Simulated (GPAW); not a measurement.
**Core-hole calculation of the Li K edge in Li (Lithium, Im-3m)**

Aim: the near-edge shape at the Li K edge of Li (Lithium, Im-3m), and what the core hole does to it.

Calculated with GPAW 26.7.0; X-ray absorption from dipole matrix elements to empty bands, plane-wave PAW LDA.

## (1) Set-up

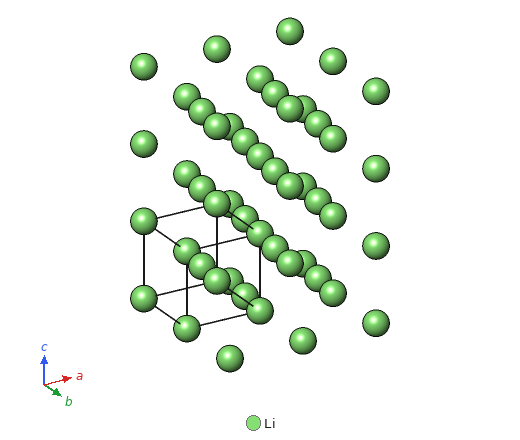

The cell as given, from a free direction (lithium green). 2×2×3 cells are drawn. This picture shows the conventional cell, with its axes. Some periodic images of atoms are drawn too.

## (2) Ground state of the crystal

A plain self-consistent run shows whether there is a gap, which decides the set-up of the core-hole run.

scf.py reads:

```python
import numpy as np
from ase import Atoms
from ase.parallel import parprint, paropen
from gpaw import GPAW, PW, FermiDirac, Mixer, MixerDif, setup_paths
from gpaw.test import gen
setup_paths.insert(0, '.')
gen('Li', name='nch1s', xcname='LDA', corehole=(1, 0, 0), write_xml=True)
from gpaw.mpi import world
world.barrier()

atoms = Atoms('Li',
    cell=[[-1.75465, 1.75465, 1.75465],
     [1.75465, -1.75465, 1.75465],
     [1.75465, 1.75465, -1.75465]],
    scaled_positions=[[0, 0, 0]],
    pbc=True)
atoms.calc = calc = GPAW(legacy_gpaw=True, mode=PW(500), xc='LDA', setups={0: 'nch1s'},
    kpts={'size': (10, 10, 10), 'gamma': True}, occupations=FermiDirac(0.05),
    charge=0, mixer=Mixer(0.1, 5, 50), maxiter=150,
    convergence={'density': 0.0001}, txt='scf.txt')
energy = atoms.get_potential_energy() + calc.get_reference_energy()
ef = calc.get_fermi_level()
out = dict(energy=energy, fermi=ef, forces=atoms.get_forces().tolist())
parprint(f'all-electron energy {energy:.4f} eV, Fermi level {ef:.4f} eV')
ev = np.array([[calc.get_eigenvalues(k, s) for k in range(len(calc.get_ibz_k_points()))] for s in range(calc.get_number_of_spins())])
out['homo'], out['lumo'], out['counts'] = ev[ev < ef].max(), ev[ev > ef].min(), sorted(set((ev < ef).sum((0, 2)).tolist()))
out['filled'] = (ev[:, 0] < ef).sum(1).tolist()
import json
with paropen('out.json', 'w') as f:
    json.dump(out, f)
```

The run is started by

```
$ OMP_NUM_THREADS=1 mpirun -n 4 gpaw python scf.py
```

Numbers of over 12 decimals in the logs are rounded to 6 here.

Log:

```text
Input parameters:
  convergence: {density: 0.0001}
  kpts: {gamma: True,
         size: (10, 10, 10)}
  maxiter: 150
  mixer: {backend: pulay,
          beta: 0.1,
          method: separate,
          nmaxold: 5,
          weight: 50}
  mode: {ecut: 500.0,
         name: pw}
  occupations: {fixmagmom: False,
                name: fermi-dirac,
                width: 0.05}
  setups: {0: nch1s}

Initialize ...

[... PAW data sets ...]

Reference energy: -199.608805  # eV

Spin-paired calculation

[... convergence settings ...]
Symmetries present (total): 48
  [... symmetry matrices ...]

1000 k-points: 10 x 10 x 10 Monkhorst-Pack grid + [1/20,1/20,1/20]
47 k-points in the irreducible part of the Brillouin zone
       k-points in crystal coordinates                weights
   0:     0.00000000    0.00000000    0.00000000          1/1000
   1:     0.10000000    0.00000000    0.00000000         12/1000
   2:     0.10000000    0.10000000   -0.10000000          6/1000
   3:     0.20000000    0.00000000   -0.10000000         24/1000
   4:     0.20000000    0.00000000    0.00000000         12/1000
   5:     0.20000000    0.10000000   -0.10000000         24/1000
   6:     0.20000000    0.20000000   -0.20000000          6/1000
   7:     0.30000000   -0.10000000   -0.10000000          8/1000
   8:     0.30000000    0.00000000   -0.10000000         48/1000
   9:     0.30000000    0.00000000    0.00000000         12/1000
          ...
  46:     0.50000000    0.50000000    0.50000000          1/1000

Wave functions: Plane wave expansion
  Cutoff energy: 500.000 eV
  Number of coefficients (min, max): 490, 567
  Pulay-stress correction: 0.000000 eV/Ang^3 (de/decut=0.000000)
  Using FFTW library
  Wavefunction extrapolation:
    Improved wavefunction reuse through dual PAW basis

Occupation numbers: Fermi-Dirac:
  width: 0.0500  # eV

Eigensolver
   Davidson(niter=2)

Densities:
  Coarse grid: 16*16*16 grid
  Fine grid: 32*32*32 grid
  Total Charge: 0.000000

Density mixing:
  Method: separate
  Backend: pulay
  Linear mixing parameter: 0.1
  old densities: 5
  Width of damping distribution: 1.1
  Damping of long wavelength oscillations: 50

[... Hamiltonian set-up ...]
Number of atoms: 1
Number of atomic orbitals: 4
Number of bands in calculation: 4
Number of valence electrons: 1
Bands to converge: occupied

... initialized

Initializing position-dependent things.

Density initialized from atomic densities
Creating initial wave functions:
  4 bands from LCAO basis set

       Li

Atomic positions and initial magnetic moments

Positions:
   0 Li     0.000000    0.000000    0.000000    ( 0.0000,  0.0000,  0.0000)

Unit cell:
           periodic     x           y           z      points  spacing
  1. axis:    yes   -1.754650    1.754650    1.754650    16     0.1551
  2. axis:    yes    1.754650   -1.754650    1.754650    16     0.1551
  3. axis:    yes    1.754650    1.754650   -1.754650    16     0.1551

  Lengths:   3.039143   3.039143   3.039143
  Angles:  109.471221 109.471221 109.471221

Effective grid spacing dv^(1/3) = 0.1741

iter:   1    -2.015446
iter:   2    -2.016172   -2.12  -1.24
iter:   3    -2.016306   -2.40  -1.26
iter:   4    -2.016680   -3.53  -1.41
iter:   5    -2.016693c  -5.62  -3.00
iter:   6    -2.016677c  -6.06  -2.26
iter:   7    -2.016677c  -7.85c -4.54c

Converged after 7 iterations.

Dipole moment: (-0.000000, -0.000000, -0.000000) |e|*Ang

Energy contributions relative to reference atoms: (reference = -199.608805)

Kinetic:         +1.629186
Potential:       -1.454048
External:        +0.000000
XC:              -2.189125
Entropy (-ST):   -0.006488
Local:           +0.000554
SIC:             +0.000000
--------------------------
Free energy:     -2.019921
Extrapolated:    -2.016677

Showing only first 2 kpts
 Kpt  Band  Eigenvalues  Occupancy
  0     0     -3.35412    2.00000
  0     1     13.78413    0.00000

  1     0     -3.17151    2.00000
  1     1     12.63892    0.00000

Fermi level: 0.10418

No gap
No difference between direct/indirect transitions

Forces in eV/Ang:
  0 Li   -0.00000    0.00000    0.00000
Scalar-relativistic atomic LDA calculation for Li (Lithium, Z=3)
Core hole in 1s state (1s occupation: 2.0)
300 radial gridpoints.
|------------------------------------------------|
|------------------------------------------------|
[... the atom generator's iteration count ...]

Energy contributions:
-------------------------
Kinetic:       +7.239206
XC:            -1.652020
Potential:    -12.922674
-------------------------
Total:         -7.335488

state      eigenvalue         ekin         rmax
-----------------------------------------------
1s^2.0 :    -1.878344     3.502985        0.365
2s^1.0 :    -0.105610     0.233235        3.124
2p^0.0 :    -0.041382     0.137004        3.898
-----------------------------------------------
(units: Bohr and Hartree)

Generating PAW setup
Kinetic energy of the core from tauc = 7.006868
Cutoffs:
rc(s)=2.000
rc(p)=2.000
rc(d)=2.000
rc(vbar)=1.800
rc(comp)=2.000
rc(nct)=2.000

Kinetic energy of the core states: 7.005971
Charge: 0.0
Core electrons: 2.0
Valence electrons: 1.0
Pseudo-core charge: 0.168869
Shape function alpha=2.500
Pseudo-electron charge 1.164086
state    eigenvalue         norm
--------------------------------
2s(1) :    -0.105610     0.995217
*s    :     0.894390
2p(0) :    -0.041382     0.995581
*p    :     0.958618
*d    :     0.000000
--------------------------------

Diagonalizing with gridspacing h=0.050

state   all-electron     PAW
-------------------------------
2s:      -0.105610    -0.105589
2p:      -0.041382    -0.041286
*d:                    0.026692
*f:                    0.061621
-------------------------------
all-electron energy -201.6255 eV, Fermi level 0.1042 eV
```

Elapsed: 2.3 s, on 4 MPI ranks of Arm Neoverse V2, shared host; peak memory 0.15 GiB.

The mesh shows no gap, so the system is treated as a metal and the core electron is put at the Fermi level (neutral cell).

## (3) Spectrum without a core hole, Li atom 1

Without a hole the spectrum is the empty density of states of the right symmetry on the absorber, weighted by matrix elements. It needs only the small cell and serves as the baseline. The data set with a hole of occupation 0 only carries the core orbital.

The absorber has 8 Li at 3.04 Å and 6 Li at 3.51 Å (cube and octahedron, as in bcc, site symmetry m-3m).

xas.py reads:

```python
import numpy as np
from ase import Atoms
from ase.parallel import parprint, paropen
from gpaw import GPAW, PW, FermiDirac, Mixer, MixerDif, setup_paths
from gpaw.test import gen
setup_paths.insert(0, '.')
gen('Li', name='nch1s', xcname='LDA', corehole=(1, 0, 0), write_xml=True)
from gpaw.mpi import world
world.barrier()

atoms = Atoms('Li',
    cell=[[-1.75465, 1.75465, 1.75465],
     [1.75465, -1.75465, 1.75465],
     [1.75465, 1.75465, -1.75465]],
    scaled_positions=[[0, 0, 0]],
    pbc=True)
atoms.calc = calc = GPAW(legacy_gpaw=True, mode=PW(500), xc='LDA', setups={0: 'nch1s'},
    kpts={'size': (14, 14, 14), 'gamma': True}, occupations=FermiDirac(0.1),
    charge=0, mixer=Mixer(0.1, 5, 50), maxiter=150,
    convergence={'density': 0.0001}, txt='scf.txt')
energy = atoms.get_potential_energy() + calc.get_reference_energy()
ef = calc.get_fermi_level()
out = dict(energy=energy, fermi=ef, forces=atoms.get_forces().tolist())
parprint(f'all-electron energy {energy:.4f} eV, Fermi level {ef:.4f} eV')
ev = np.array([[calc.get_eigenvalues(k, s) for k in range(len(calc.get_ibz_k_points()))] for s in range(calc.get_number_of_spins())])
out['homo'], out['lumo'], out['counts'] = ev[ev < ef].max(), ev[ev > ef].min(), sorted(set((ev < ef).sum((0, 2)).tolist()))
out['filled'] = (ev[:, 0] < ef).sum(1).tolist()

from ase.units import Ha
from gpaw.xas import dipole_matrix_elements
nb = int(calc.get_number_of_electrons() / 2) + 16
top = nb
nscf = calc.fixed_density(kpts={'size': (12, 12, 12), 'gamma': True},
    convergence={'eigenstates': 1.0}, txt='nscf.txt')
nscf.diagonalize_full_hamiltonian(nbands=nb)
cell = atoms.cell.array
ops = [cell.T @ U.T @ np.linalg.inv(cell.T) for U in nscf.wfs.kd.symmetry.op_scc]
E = np.arange(-25, 34, 0.1)
fwhm = np.interp(E, [4, 25], [0.9, 3.5])
Y, X, zero, highest = 0, 0, 1e9, 1e9
for spin in range(nscf.get_number_of_spins()):
    wfs = nscf.wfs
    A = dipole_matrix_elements(wfs.setups[0])
    eps = np.zeros((wfs.kd.nibzkpts, nb))
    d = np.zeros((3, A.shape[1], wfs.kd.nibzkpts, nb), complex)
    for kpt in wfs.kpt_u:
        if kpt.s == spin and 0 in kpt.P_ani:
            eps[kpt.k] = kpt.eps_n * Ha
            d[:, :, kpt.k] = (kpt.weight * wfs.nspins / 2) ** 0.5 * np.inner(A, kpt.P_ani[0])
    world.sum(eps)
    world.sum(d)
    T = np.einsum('amkn,bmkn->abkn', d, d.conj()).real
    T = sum(np.einsum('ai,ijkn,bj->abkn', R, T, R) for R in ops) / len(ops)
    empty = eps > ef
    zero, highest = min(zero, eps[empty].min()), min(highest, eps[:, top - 1].min())
    lines = [(eps, T, empty)] if spin == 0 else lines + [(eps, T, empty)]
for eps, T, empty in lines:
    f = np.einsum('aakn->akn', T).reshape(3, -1)
    x = eps.ravel() - zero
    w = np.interp(x, E, fwhm) / 2.35482
    g = np.exp(-0.5 * ((E[:, None] - x) / w) ** 2) / (w * (2 * np.pi) ** 0.5)
    Y = Y + (f * empty.ravel()) @ g.T
    X = X + (f * ~empty.ravel()) @ g.T
out.update(E=E.round(2).tolist(), xas=Y.tolist(), xes=X.tolist(), zero=zero, valid=highest - zero, nk=len(eps), nb=nb)
for i in range(0, len(E), 10):
    parprint(f'{E[i]:7.2f}', *(f'{v:10.3e}' for v in Y[:, i]))
import json
with paropen('out.json', 'w') as f:
    json.dump(out, f)
```

The run is started by

```
$ OMP_NUM_THREADS=1 mpirun -n 4 gpaw python xas.py
```

Log:

```text
Input parameters:
  convergence: {density: 0.0001}
  kpts: {gamma: True,
         size: (14, 14, 14)}
  maxiter: 150
  mixer: {backend: pulay,
          beta: 0.1,
          method: separate,
          nmaxold: 5,
          weight: 50}
  mode: {ecut: 500.0,
         name: pw}
  occupations: {fixmagmom: False,
                name: fermi-dirac,
                width: 0.1}
  setups: {0: nch1s}

Initialize ...

[...]
*p    :     0.958618
*d    :     0.000000
--------------------------------

Diagonalizing with gridspacing h=0.050

state   all-electron     PAW
-------------------------------
2s:      -0.105610    -0.105589
2p:      -0.041382    -0.041286
*d:                    0.026692
*f:                    0.061621
-------------------------------
all-electron energy -201.6325 eV, Fermi level 0.0658 eV
[...]
32.00  1.893e-03  1.893e-03  1.893e-03
  33.00  1.783e-03  1.783e-03  1.783e-03
[key lines of the parts left out:]
Converged after 7 iterations.
Dipole moment: (-0.000000, -0.000000, -0.000000) |e|*Ang
Free energy:     -2.032270
Fermi level: 0.06583
```

Elapsed: 9.2 s, on 4 MPI ranks; peak memory 0.19 GiB; 37 s of CPU time.

The Li K spectrum, Li atom 1, no core hole (energy from the lowest empty level; intensity scaled to a mean of 1 over the first 20 eV):

```tsv
E (eV)	intensity
-2.0	0.00
-0.5	0.10
1.0	0.71
2.5	0.28
4.0	0.72
5.5	0.90
7.0	1.05
8.5	1.28
10.0	1.69
11.5	1.96
13.0	1.12
14.5	0.65
16.0	0.87
17.5	0.97
19.0	0.89
20.5	0.84
22.0	0.83
23.5	0.76
25.0	0.67
26.5	0.68
28.0	0.69
29.5	0.62
31.0	0.53
```

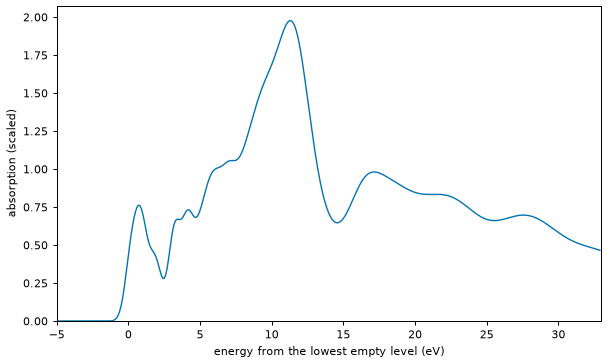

The Li K edge, Li atom 1, no core hole: main maxima at 0.7, 11.3 and 17.1 eV.

Main maxima below 24 eV (height): 0.7 eV (0.76), 4.2 eV (0.73), 11.3 eV (1.98) and 17.1 eV (0.98). A K edge sees empty p states on the absorber.

The same matrix elements for filled bands give the Li K emission of Li atom 1 (ground-state approximation; energy from the lowest empty level, largest value 1):

```tsv
E (eV)	emission
-24.0	0.00
-22.5	0.00
-21.0	0.00
-19.5	0.00
-18.0	0.00
-16.5	0.00
-15.0	0.00
-13.5	0.00
-12.0	0.00
-10.5	0.00
-9.0	0.00
-7.5	0.00
-6.0	0.00
-4.5	0.00
-3.0	0.09
-1.5	0.64
0.0	0.62
1.5	0.00
3.0	0.00
```

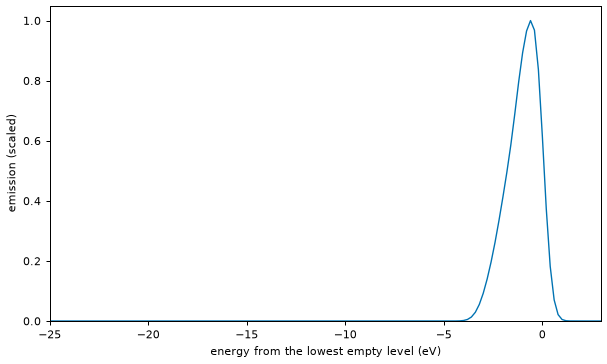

X-ray emission from the filled bands.

Emission maxima: -0.6 eV (1.00).

## (4) Reference energy of the supercell

The photon energy needs a difference of total energies, so the cell and mesh of the coming hole run are first run without a hole.

scf.py: that of step 2 with these lines changed.

```diff
@@ -10,10 +10,24 @@
 
-atoms = Atoms('Li',
-    cell=[[-1.75465, 1.75465, 1.75465],
-     [1.75465, -1.75465, 1.75465],
-     [1.75465, 1.75465, -1.75465]],
-    scaled_positions=[[0, 0, 0]],
+atoms = Atoms('Li15',
+    cell=[[-5.26395, 5.26395, -1.75465],
+     [-5.26395, 1.75465, 5.26395],
+     [5.26395, 1.75465, 5.26395]],
+    scaled_positions=[[0, 0, 0],
+     [0.2, 0.26666667, 0.13333333],
+     [0.6, 0.13333333, 0.06666667],
+     [0.4, 0.53333333, 0.26666667],
+     [0.8, 0.4, 0.2],
+     [0.8, 0.06666667, 0.53333333],
+     [0, 0.66666667, 0.33333333],
+     [0.6, 0.8, 0.4],
+     [0.4, 0.2, 0.6],
+     [0.2, 0.93333333, 0.46666667],
+     [0, 0.33333333, 0.66666667],
+     [0.6, 0.46666667, 0.73333333],
+     [0.2, 0.6, 0.8],
+     [0.8, 0.73333333, 0.86666667],
+     [0.4, 0.86666667, 0.93333333]],
     pbc=True)
 atoms.calc = calc = GPAW(legacy_gpaw=True, mode=PW(500), xc='LDA', setups={0: 'nch1s'},
-    kpts={'size': (10, 10, 10), 'gamma': True}, occupations=FermiDirac(0.05),
+    kpts={'size': (5, 5, 5), 'gamma': True}, occupations=FermiDirac(0.1),
     charge=0, mixer=Mixer(0.1, 5, 50), maxiter=150,
```

The run is started by

```
$ OMP_NUM_THREADS=1 mpirun -n 4 gpaw python scf.py
```

Log:

```text
Input parameters:
  convergence: {density: 0.0001}
  kpts: {gamma: True,
         size: (5, 5, 5)}
  maxiter: 150
  mixer: {backend: pulay,
          beta: 0.1,
          method: separate,
          nmaxold: 5,
          weight: 50}
  mode: {ecut: 500.0,
         name: pw}
  occupations: {fixmagmom: False,
                name: fermi-dirac,
                width: 0.1}
  setups: {0: nch1s}

Initialize ...

[...]
--------------------------------
2s(1) :    -0.105610     0.995217
*s    :     0.894390
2p(0) :    -0.041382     0.995581
*p    :     0.958618
*d    :     0.000000
--------------------------------

Diagonalizing with gridspacing h=0.050

state   all-electron     PAW
-------------------------------
2s:      -0.105610    -0.105589
2p:      -0.041382    -0.041286
*d:                    0.026692
*f:                    0.061621
-------------------------------
all-electron energy -3024.4642 eV, Fermi level 0.1012 eV
[key lines of the parts left out:]
Converged after 9 iterations.
Dipole moment: (-0.000000, 0.000000, -0.000000) |e|*Ang
Free energy:    -30.449438
Fermi level: 0.10121
```

Wall time 10 s (4 MPI ranks); peak memory 0.31 GiB; 41 s of CPU time.

Reference energy: -3024.464 eV with the cores included.

[end of part 1 of 3]

[Banner, clock and machine lines of the logs are left out without a mark of their own.]

[Logs are printed without paths, hosts, clocks, repeated set-up lines and the standing remarks that a program may print on its own settings, such as how far it seeks lower states.]

[Hosts, paths, dates, database ids (printed as entryN), source tags and the programs' standing remarks are cut or masked in the printed files.]

[Lists of maxima count a maximum above −3 eV only where it reaches 4 % of the highest in the window and stands out from its surroundings by 2 % of it (1.5 % where it reaches 55 %); shoulders and weaker maxima are passed over, and of the rest the first, up to two pre-edge ones and the few strongest are named.]
